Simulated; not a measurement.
# Counting the atoms in a cell of CaC₂

CaC₂ in the orthorhombic space group Immm, a = 3.733 Å, b = 4.844 Å and c = 5.261 Å. This is the relaxed structure, by PBEsol.

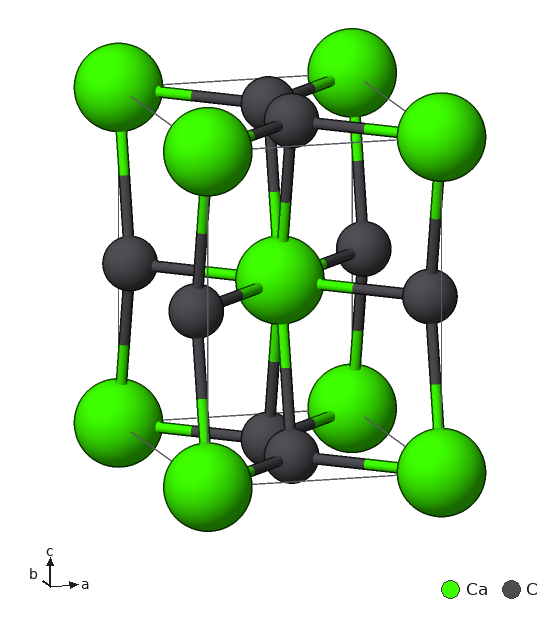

An atom on a face belongs half to this cell, one on an edge a quarter and one at a corner an eighth, since the neighbouring cells share it. That gives:

```
element        place  drawn  share of each  atoms
     Ca  at a corner      8            1/8      1
     Ca       inside      1              1      1
      C    on a face      8            1/2      4
```

So the cell holds 2 Ca and 4 C, which is two formula units of CaC₂.

Its volume is 95.14 Å³ and the atoms in it weigh 128.20 u, so the density is 128.20 × 1.6605 / 95.14 = 2.24 g/cm³.

The run says nothing on whether this crystal structure is the stable one.

Cost of the run (cell relaxation, PBEsol, CaC2, 3 atoms, k-mesh 10×10×10, cutoff 420 eV): 29 s of wall time on 2 threads of Arm Neoverse V1, shared host.
